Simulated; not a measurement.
# TiH seen along its three axes

TiH in the tetragonal space group P4₂/mmc, with a = 2.948 Å and c = 4.557 Å. Cell and atoms were relaxed with r²SCAN.

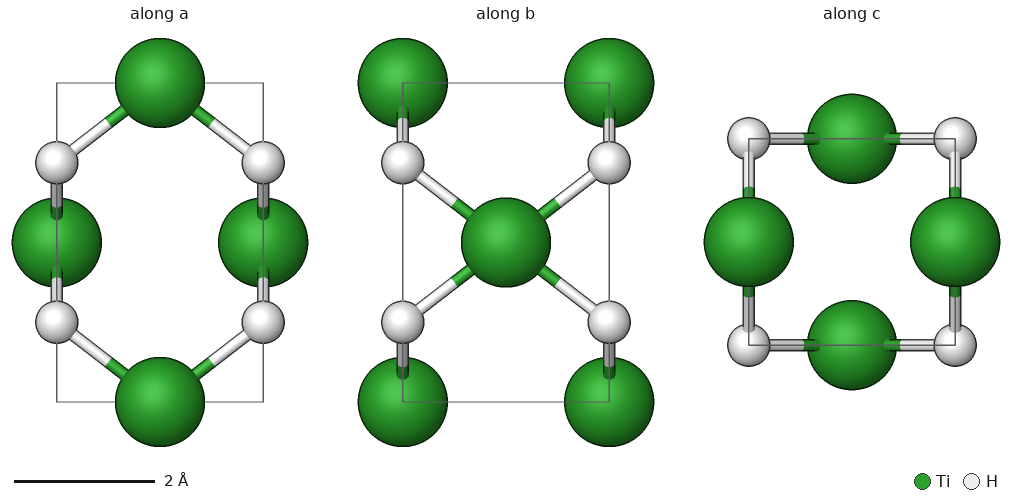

Down c the outline of the cell is a square, 2.95 Å on a side. The other two views show the cell's height c = 4.56 Å.

Atoms that lie behind one another merge in such a view: the 14 balls drawn show at 8 places down a, 9 places down b and 8 places down c.

The run says nothing on whether this crystal structure is the stable one.

Cost of the run (cell relaxation, r2SCAN, TiH, 4 atoms, k-mesh 13×13×9, cutoff 500 eV): 10 s of wall time on 4 threads of Arm Neoverse V2, shared host.
